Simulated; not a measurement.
## Run report: Al, geometry relaxation (part 1 of 2)

- system: Al (slab, 10 atoms in the cell)
- method: DFT, r2SCAN, plane waves, PAW, no spin polarisation

The structure derives from a Materials Project entry.

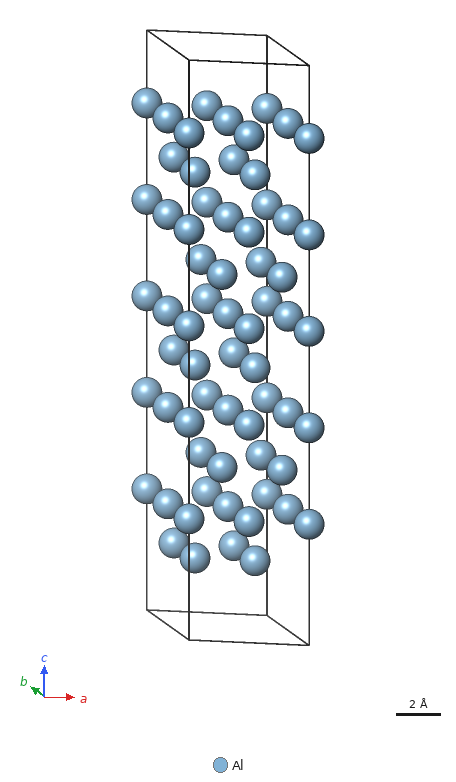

**Figure 1.** The structure as given in the input (spheres-only view of the 2 × 2 repeat of the cell, with the vacuum cut short, seen slightly off an axis).

**Input**
```yaml
crystal:
  lattice:
    - [2.8221979677, 0.0, 0.0]
    - [-1.4110989839, 2.4440951346, 0.0]
    - [0.0, 0.0, 35.83963354]
  atoms:
    - { symbol: Al, position: [0.3333333333, 0.6666666667, 0.2092655326] }
    - { symbol: Al, position: [0.0, 0.0, 0.273873192] }
    - { symbol: Al, position: [0.6666666667, 0.3333333333, 0.3384808514] }
    - { symbol: Al, position: [0.0, 0.0, 0.4030885109] }
    - { symbol: Al, position: [0.3333333333, 0.6666666667, 0.4676961703] }
    - { symbol: Al, position: [0.0, 0.0, 0.5323038297] }
    - { symbol: Al, position: [0.6666666667, 0.3333333333, 0.5969114891] }
    - { symbol: Al, position: [0.0, 0.0, 0.6615191486] }
    - { symbol: Al, position: [0.3333333333, 0.6666666667, 0.726126808] }
    - { symbol: Al, position: [0.0, 0.0, 0.7907344674] }
basis:
  ecutwfc: 500
kpoints:
  mp_grid: { grid: [12, 12, 1] }
hamiltonian:
  xc: r2scan
scf:
  occupations: { method: gaussian, width: 0.1 }
  mixing: { preconditioner: kerker_dos }
output:
  forces: true
  eigenvalues: true
relax:
  adjacent_minimum: "off"
  f_tol: 0.02
  max_steps: 60
efield:
  axis: 3
  dipole_correction: true
  ramp_width: 0.04
```

Machine: 1 thread of Intel Xeon (Granite Rapids), 32 GiB of memory available, shared host.

Command:
```bash
dft run input.yaml --threads 1 --pin off --max-ram 2560MiB --backend cpu --events-out ev --progress --plain --runs-dir out
```

**The program's output**
```
Engine: dft, x86_64-unknown-linux-gnu
Pseudopotentials: kind: paw
Pseudopotential: Al, paw, valence charge 3, recommended cutoff 500 eV (meta_gga), Al.paw
Functional definition: r2SCAN
  parameter k0 = 0.174
  parameter k1 = 0.065
  parameter a1 = 4.9479
  exchange = r2scan_x(k0 = k0, k1 = k1, a1 = a1)
  correlation = r2scan_c
Crystal: 10 atoms, lattice volume = 247.212 Å³
Basis set: ecut = 500 eV, 6251 PW (Γ), exchange–correlation on 96×96×1080 points (64 copies of the dense FFT grid, shifted against one another)
Bands: 25, of which v1, the nominal top of the filled ones, is band 15 counted from 1 (14 counted from 0)
Symmetry: 6 space group operations
Space group: P3m1 (ITA 156), of the structure as read, at distance tolerance 6.3e-5 Å
k-points: 19 of 144 (time reversal used)
Non-local potential: Al, projectors of the file, l = 0: 2, l = 1: 2, l = 2: 1
PAW form: soft (Blöchl's): semilocal exchange-correlation on the pseudo side does not see the compensation charge
PAW frozen core: Al, regenerated for the run's functional (the file was generated under x = pbe(κ = 0.804, μ = 0.2195149727645171), c = pbe(β = 0.06672455060314922))
PAW one-centre angular grid: Al, 302 points (default); XC on 160 Gauss nodes
Initial density: superposition of atomic densities (neutral atoms: chi_scale 0, normalization atom), corrected by the library's trained network
Initial wavefunctions: pseudopotential atomic-orbital guess
Functional: x = r2scan, c = r2scan; τ floored in thin density (d = 2e-4 eV/Å³)
SCF iter   1: F=—  HF=-5403.113267 eV  |F-HF|=—  |Δ(HF+E_count)|=         —  Δρ=3.20e-3  dr2=4.86e-1  dr2_τ=4.54e-2  ethr=1.77e-3  p=0.000 e·Å  D=3.11e-4 V/Å  ΔV_dip=-0.01 eV  dr2_dipole=1.63e-4  V_vac-E_F(+/−)=4.08/4.09 eV  ⟨swp⟩=12.7  Hψ=3775  notcnv=0  defer=5
efield: sawtooth ramp at fractional position 0.9800 (placed from the atoms, in the widest stretch of the axis that holds none; the zero of the levels goes with the place), width 0.0400; the density the first Hamiltonian is built on has a dipole p = 0.000 e·Å; the dipole correction subtracts the counter field D = 3.11e-4 V/Å, which shifts the + side's vacuum level by -0.01 eV against the − side's; the planar-averaged density in the ramp window peaks in size at 2.2e-5 e/Å³
SCF iter   2: F=—  HF=-5403.167788 eV  |F-HF|=—  |Δ(HF+E_count)|=   5.45e-2  Δρ=2.14e-3  dr2=7.16e-2  dr2_τ=6.24e-5  ethr=1.62e-3  p=0.001 e·Å  D=3.83e-4 V/Å  ΔV_dip=-0.01 eV  dr2_dipole=1.27e-3  V_vac-E_F(+/−)=4.07/4.09 eV  ⟨swp⟩=1.8  Hψ=711  notcnv=0  defer=50  κ⁻¹=1.0e0(r=1)
SCF iter   3: F=—  HF=-5403.166777 eV  |F-HF|=—  |Δ(HF+E_count)|=   1.01e-3  Δρ=1.01e-3  dr2=4.01e-3  dr2_τ=1.05e-5  ethr=2.39e-4  p=0.001 e·Å  D=4.83e-4 V/Å  ΔV_dip=-0.02 eV  dr2_dipole=4.66e-6  V_vac-E_F(+/−)=4.07/4.09 eV  ⟨swp⟩=1.3  Hψ=442  notcnv=0  defer=58  κ⁻¹=4.6e-2(r=2)
SCF iter   4: F=—  HF=-5403.166898 eV  |F-HF|=—  |Δ(HF+E_count)|=   1.21e-4  Δρ=5.18e-4  dr2=1.08e-3  dr2_τ=3.11e-6  ethr=1.34e-5  p=0.001 e·Å  D=5.65e-4 V/Å  ΔV_dip=-0.02 eV  dr2_dipole=1.26e-4  V_vac-E_F(+/−)=4.08/4.10 eV  ⟨swp⟩=2.5  Hψ=677  notcnv=0  defer=58  κ⁻¹=2.3e-3(r=3)
SCF iter   5: F=—  HF=-5403.166910 eV  |F-HF|=—  |Δ(HF+E_count)|=   1.25e-5  Δρ=2.37e-4  dr2=4.94e-4  dr2_τ=6.95e-7  ethr=3.61e-6  p=0.001 e·Å  D=6.42e-4 V/Å  ΔV_dip=-0.02 eV  dr2_dipole=1.43e-4  V_vac-E_F(+/−)=4.08/4.10 eV  ⟨swp⟩=1.4  Hψ=451  notcnv=0  defer=58  κ⁻¹=8.8e-4(r=4)
SCF iter   6: F=—  HF=-5403.166943 eV  |F-HF|=—  |Δ(HF+E_count)|=   3.32e-5  Δρ=5.59e-5  dr2=2.34e-4  dr2_τ=5.61e-8  ethr=1.65e-6  p=0.001 e·Å  D=7.30e-4 V/Å  ΔV_dip=-0.03 eV  dr2_dipole=1.16e-4  V_vac-E_F(+/−)=4.07/4.10 eV  ⟨swp⟩=1.6  Hψ=482  notcnv=0  defer=58  κ⁻¹=4.5e-5(r=5)
SCF iter   7: F=—  HF=-5403.167000 eV  |F-HF|=—  |Δ(HF+E_count)|=   5.62e-5  Δρ=3.65e-5  dr2=8.19e-5  dr2_τ=4.23e-8  ethr=7.79e-7  p=0.001 e·Å  D=8.63e-4 V/Å  ΔV_dip=-0.03 eV  dr2_dipole=1.45e-5  V_vac-E_F(+/−)=4.07/4.10 eV  ⟨swp⟩=1.6  Hψ=504  notcnv=0  defer=58  κ⁻¹=3.7e-6(r=6)
SCF iter   8: F=—  HF=-5403.166977 eV  |F-HF|=—  |Δ(HF+E_count)|=   2.24e-5  Δρ=2.72e-5  dr2=3.38e-5  dr2_τ=2.00e-8  ethr=2.73e-7  p=0.001 e·Å  D=9.31e-4 V/Å  ΔV_dip=-0.03 eV  dr2_dipole=5.40e-7  V_vac-E_F(+/−)=4.07/4.11 eV  ⟨swp⟩=1.9  Hψ=558  notcnv=0  defer=58  κ⁻¹=1.6e-6(r=7)
SCF iter   9: F=—  HF=-5403.166986 eV  |F-HF|=—  |Δ(HF+E_count)|=   9.04e-6  Δρ=1.54e-5  dr2=3.33e-5  dr2_τ=2.68e-9  ethr=1.13e-7  p=0.001 e·Å  D=9.06e-4 V/Å  ΔV_dip=-0.03 eV  dr2_dipole=4.03e-6  V_vac-E_F(+/−)=4.07/4.11 eV  ⟨swp⟩=1.5  Hψ=474  notcnv=0  defer=58  κ⁻¹=1.5e-6(r=8)
SCF iter  10: F=—  HF=-5403.167009 eV  |F-HF|=—  |Δ(HF+E_count)|=   2.32e-5  Δρ=1.47e-5  dr2=3.37e-5  dr2_τ=3.29e-9  ethr=1.11e-7  p=0.001 e·Å  D=8.68e-4 V/Å  ΔV_dip=-0.03 eV  dr2_dipole=4.75e-6  V_vac-E_F(+/−)=4.07/4.11 eV  ⟨swp⟩=1.1  Hψ=418  notcnv=0  defer=58  κ⁻¹=2.0e-7(r=8)
SCF iter  11: F=—  HF=-5403.167068 eV  |F-HF|=—  |Δ(HF+E_count)|=   5.83e-5  Δρ=2.02e-5  dr2=3.30e-5  dr2_τ=1.20e-8  ethr=1.11e-7  p=0.001 e·Å  D=5.80e-4 V/Å  ΔV_dip=-0.02 eV  dr2_dipole=7.73e-6  V_vac-E_F(+/−)=4.08/4.10 eV  ⟨swp⟩=1.5  Hψ=451  notcnv=0  defer=58  κ⁻¹=4.4e-6(r=8)
SCF iter  12: F=—  HF=-5403.167059 eV  |F-HF|=—  |Δ(HF+E_count)|=   8.30e-6  Δρ=1.98e-5  dr2=3.21e-5  dr2_τ=1.19e-8  ethr=1.10e-7  p=0.001 e·Å  D=6.72e-4 V/Å  ΔV_dip=-0.02 eV  dr2_dipole=5.74e-6  V_vac-E_F(+/−)=4.08/4.10 eV  ⟨swp⟩=1.0  Hψ=441  notcnv=0  defer=58  κ⁻¹=4.8e-5(r=8)
SCF iter  13: F=—  HF=-5403.167065 eV  |F-HF|=—  |Δ(HF+E_count)|=   5.82e-6  Δρ=2.32e-5  dr2=1.82e-5  dr2_τ=2.26e-8  ethr=1.07e-7  p=0.000 e·Å  D=5.94e-5 V/Å  ΔV_dip=-0.00 eV  dr2_dipole=5.78e-7  V_vac-E_F(+/−)=4.08/4.08 eV  ⟨swp⟩=1.4  Hψ=428  notcnv=0  defer=58  κ⁻¹=4.4e-5(r=8)
SCF iter  14: F=—  HF=-5403.167027 eV  |F-HF|=—  |Δ(HF+E_count)|=   3.83e-5  Δρ=1.07e-5  dr2=1.02e-5  dr2_τ=2.97e-9  ethr=6.05e-8  p=0.000 e·Å  D=2.42e-4 V/Å  ΔV_dip=-0.01 eV  dr2_dipole=2.60e-6  V_vac-E_F(+/−)=4.08/4.09 eV  ⟨swp⟩=2.1  Hψ=580  notcnv=0  defer=58  κ⁻¹=1.6e-4(r=8)
SCF iter  15: F=-5403.167080 eV  HF=-5403.167047 eV  |F-HF|=3.31e-5  |Δ(HF+E_count)|=   2.01e-5  Δρ=6.94e-6  dr2=7.62e-6  dr2_τ=8.83e-10  ethr=3.33e-8  p=0.000 e·Å  D=8.93e-5 V/Å  ΔV_dip=-0.00 eV  dr2_dipole=1.46e-8  V_vac-E_F(+/−)=4.08/4.08 eV  ⟨swp⟩=15.6  Hψ=2646  notcnv=0
SCF 1 converged in 15 iterations: F = -5403.167080 eV  dr2 = 7.62e-6
  greatest PAW one-centre occupation: 0.456 electrons in one spin orbital (limit 2), on the Al atom at site 9 (counted from 0), in its partial waves of l = 0
relax step   1: F+E_penalty+E_count = -5403.16708013 eV  Δ(F+E_penalty+E_count) = +0.000e0 eV  max|allowed force component| = 1.278e-1 eV/Å  Δτ_max = 0.0000 Å  (15 SCF iters, dr2 threshold 1.00e-5 eV, accepted)
Initial density: handed on by an earlier stage of this run
Initial wavefunctions: those handed on with the density
iter 1 solved again at ethr=3.82e-4 eV; its pass at ethr=3.10e-3 eV (dr2=1.15e-1 eV) is discarded
SCF iter   1: F=—  HF=-5403.171859 eV  |F-HF|=—  |Δ(HF+E_count)|=         —  Δρ=1.35e-3  dr2=1.05e-1  dr2_τ=3.41e-4  ethr=3.82e-4  p=0.000 e·Å  D=8.93e-5 V/Å  ΔV_dip=-0.00 eV  dr2_dipole=5.14e-3  V_vac-E_F(+/−)=4.09/4.09 eV  ⟨swp⟩=1.2  Hψ=1935  notcnv=0  defer=57
efield: sawtooth ramp at fractional position 0.9800 (handed on by an earlier solve), width 0.0400; the density the first Hamiltonian is built on has a dipole p = 0.000 e·Å; the dipole correction subtracts the counter field D = 8.93e-5 V/Å, which shifts the + side's vacuum level by -0.00 eV against the − side's; the planar-averaged density in the ramp window peaks in size at 1.0e-5 e/Å³
SCF iter   2: F=—  HF=-5403.171600 eV  |F-HF|=—  |Δ(HF+E_count)|=   2.60e-4  Δρ=7.39e-4  dr2=9.11e-3  dr2_τ=9.46e-6  ethr=3.50e-4  p=0.000 e·Å  D=1.09e-4 V/Å  ΔV_dip=-0.00 eV  dr2_dipole=2.01e-4  V_vac-E_F(+/−)=4.09/4.09 eV  ⟨swp⟩=1.5  Hψ=469  notcnv=0  defer=57  κ⁻¹=1.0e0(r=1)
SCF iter   3: F=—  HF=-5403.170484 eV  |F-HF|=—  |Δ(HF+E_count)|=   1.12e-3  Δρ=3.20e-4  dr2=3.69e-4  dr2_τ=6.48e-7  ethr=3.04e-5  p=0.000 e·Å  D=1.42e-4 V/Å  ΔV_dip=-0.01 eV  dr2_dipole=3.13e-5  V_vac-E_F(+/−)=4.08/4.09 eV  ⟨swp⟩=1.9  Hψ=626  notcnv=0  defer=57  κ⁻¹=4.0e-3(r=2)
SCF iter   4: F=—  HF=-5403.170467 eV  |F-HF|=—  |Δ(HF+E_count)|=   1.64e-5  Δρ=7.74e-5  dr2=7.23e-5  dr2_τ=3.15e-8  ethr=1.23e-6  p=0.000 e·Å  D=1.94e-4 V/Å  ΔV_dip=-0.01 eV  dr2_dipole=3.40e-6  V_vac-E_F(+/−)=4.08/4.09 eV  ⟨swp⟩=2.4  Hψ=739  notcnv=0  defer=57  κ⁻¹=6.9e-4(r=3)
SCF iter   5: F=—  HF=-5403.170466 eV  |F-HF|=—  |Δ(HF+E_count)|=   1.56e-6  Δρ=3.29e-5  dr2=4.88e-5  dr2_τ=9.73e-9  ethr=2.41e-7  p=0.000 e·Å  D=2.36e-4 V/Å  ΔV_dip=-0.01 eV  dr2_dipole=8.73e-6  V_vac-E_F(+/−)=4.08/4.09 eV  ⟨swp⟩=1.5  Hψ=473  notcnv=0  defer=57  κ⁻¹=2.1e-4(r=4)
SCF iter   6: F=—  HF=-5403.170464 eV  |F-HF|=—  |Δ(HF+E_count)|=   1.30e-6  Δρ=1.50e-5  dr2=4.76e-5  dr2_τ=7.78e-9  ethr=1.63e-7  p=0.000 e·Å  D=2.82e-4 V/Å  ΔV_dip=-0.01 eV  dr2_dipole=1.50e-5  V_vac-E_F(+/−)=4.08/4.09 eV  ⟨swp⟩=1.3  Hψ=435  notcnv=0  defer=57  κ⁻¹=6.6e-6(r=5)
SCF iter   7: F=—  HF=-5403.170466 eV  |F-HF|=—  |Δ(HF+E_count)|=   1.57e-6  Δρ=1.79e-5  dr2=4.91e-5  dr2_τ=1.30e-8  ethr=1.59e-7  p=0.000 e·Å  D=2.21e-4 V/Å  ΔV_dip=-0.01 eV  dr2_dipole=9.71e-6  V_vac-E_F(+/−)=4.08/4.09 eV  ⟨swp⟩=1.2  Hψ=430  notcnv=0  defer=57  κ⁻¹=4.4e-7(r=6)
SCF iter   8: F=—  HF=-5403.170469 eV  |F-HF|=—  |Δ(HF+E_count)|=   3.53e-6  Δρ=2.37e-5  dr2=5.67e-5  dr2_τ=1.15e-8  ethr=1.59e-7  p=0.000 e·Å  D=1.90e-5 V/Å  ΔV_dip=-0.00 eV  dr2_dipole=5.07e-6  V_vac-E_F(+/−)=4.09/4.09 eV  ⟨swp⟩=1.5  Hψ=466  notcnv=0  defer=57  κ⁻¹=4.0e-7(r=7)
SCF iter   9: F=—  HF=-5403.170454 eV  |F-HF|=—  |Δ(HF+E_count)|=   1.56e-5  Δρ=2.24e-5  dr2=2.35e-5  dr2_τ=1.28e-8  ethr=1.59e-7  p=0.001 e·Å  D=7.85e-4 V/Å  ΔV_dip=-0.03 eV  dr2_dipole=1.05e-5  V_vac-E_F(+/−)=4.06/4.09 eV  ⟨swp⟩=1.9  Hψ=530  notcnv=0  defer=57  κ⁻¹=2.5e-7(r=8)
SCF iter  10: F=—  HF=-5403.170450 eV  |F-HF|=—  |Δ(HF+E_count)|=   3.90e-6  Δρ=2.73e-5  dr2=1.77e-5  dr2_τ=2.34e-8  ethr=7.85e-8  p=0.002 e·Å  D=1.26e-3 V/Å  ΔV_dip=-0.05 eV  dr2_dipole=2.20e-6  V_vac-E_F(+/−)=4.05/4.10 eV  ⟨swp⟩=1.8  Hψ=501  notcnv=0  defer=57  κ⁻¹=2.1e-6(r=8)
SCF iter  11: F=—  HF=-5403.170457 eV  |F-HF|=—  |Δ(HF+E_count)|=   7.29e-6  Δρ=8.14e-6  dr2=9.46e-6  dr2_τ=4.75e-10  ethr=5.89e-8  p=0.001 e·Å  D=1.00e-3 V/Å  ΔV_dip=-0.04 eV  dr2_dipole=2.27e-7  V_vac-E_F(+/−)=4.06/4.09 eV  ⟨swp⟩=1.8  Hψ=522  notcnv=0  defer=57  κ⁻¹=1.7e-5(r=8)
SCF iter  12: F=—  HF=-5403.170462 eV  |F-HF|=—  |Δ(HF+E_count)|=   4.68e-6  Δρ=6.87e-6  dr2=8.94e-6  dr2_τ=8.83e-10  ethr=3.15e-8  p=0.001 e·Å  D=1.01e-3 V/Å  ΔV_dip=-0.04 eV  dr2_dipole=8.74e-7  V_vac-E_F(+/−)=4.06/4.09 eV  ⟨swp⟩=1.4  Hψ=473  notcnv=0  defer=57  κ⁻¹=5.0e-5(r=8)
SCF iter  13: F=—  HF=-5403.170464 eV  |F-HF|=—  |Δ(HF+E_count)|=   1.66e-6  Δρ=1.03e-5  dr2=9.40e-6  dr2_τ=2.51e-9  ethr=2.98e-8  p=0.001 e·Å  D=8.49e-4 V/Å  ΔV_dip=-0.03 eV  dr2_dipole=4.37e-6  V_vac-E_F(+/−)=4.06/4.09 eV  ⟨swp⟩=1.7  Hψ=490  notcnv=0  defer=57  κ⁻¹=1.6e-4(r=8)
SCF iter  14: F=—  HF=-5403.170462 eV  |F-HF|=—  |Δ(HF+E_count)|=   1.76e-6  Δρ=9.58e-6  dr2=5.58e-6  dr2_τ=2.15e-9  ethr=2.98e-8  p=0.001 e·Å  D=8.23e-4 V/Å  ΔV_dip=-0.03 eV  dr2_dipole=1.16e-6  V_vac-E_F(+/−)=4.06/4.09 eV  ⟨swp⟩=1.3  Hψ=457  notcnv=0  defer=57  κ⁻¹=1.8e-4(r=8)
SCF iter  15: F=—  HF=-5403.170463 eV  |F-HF|=—  |Δ(HF+E_count)|=   1.36e-6  Δρ=6.10e-6  dr2=6.67e-6  dr2_τ=7.16e-10  ethr=1.86e-8  p=0.001 e·Å  D=7.21e-4 V/Å  ΔV_dip=-0.03 eV  dr2_dipole=4.39e-6  V_vac-E_F(+/−)=4.06/4.08 eV  ⟨swp⟩=1.4  Hψ=465  notcnv=0  defer=57  κ⁻¹=1.7e-4(r=8)
SCF iter  16: F=—  HF=-5403.170462 eV  |F-HF|=—  |Δ(HF+E_count)|=   1.09e-6  Δρ=6.37e-6  dr2=2.79e-6  dr2_τ=3.97e-10  ethr=1.86e-8  p=0.001 e·Å  D=6.41e-4 V/Å  ΔV_dip=-0.02 eV  dr2_dipole=1.14e-6  V_vac-E_F(+/−)=4.06/4.08 eV  ⟨swp⟩=1.3  Hψ=471  notcnv=0  defer=57  κ⁻¹=1.8e-4(r=8)
SCF iter  17: F=-5403.170491 eV  HF=-5403.170465 eV  |F-HF|=2.54e-5  |Δ(HF+E_count)|=   3.38e-6  Δρ=5.29e-6  dr2=9.74e-7  dr2_τ=8.02e-10  ethr=3.40e-9  p=0.001 e·Å  D=5.48e-4 V/Å  ΔV_dip=-0.02 eV  dr2_dipole=1.20e-9  V_vac-E_F(+/−)=4.05/4.07 eV  ⟨swp⟩=13.6  Hψ=2793  notcnv=0
SCF 2 converged in 17 iterations: F = -5403.170491 eV  dr2 = 9.74e-7
relax step   2: F+E_penalty+E_count = -5403.17049091 eV  Δ(F+E_penalty+E_count) = -3.411e-3 eV  max|allowed force component| = 3.159e-2 eV/Å  Δτ_max = 0.0522 Å  (17 SCF iters, dr2 threshold 1.02e-6 eV, accepted)
```

Run time: the run behind this (10 atoms in its input) needed 83 s on one thread of Intel Xeon 6975P-C (Granite Rapids). The machine was shared, and the program was a development build.
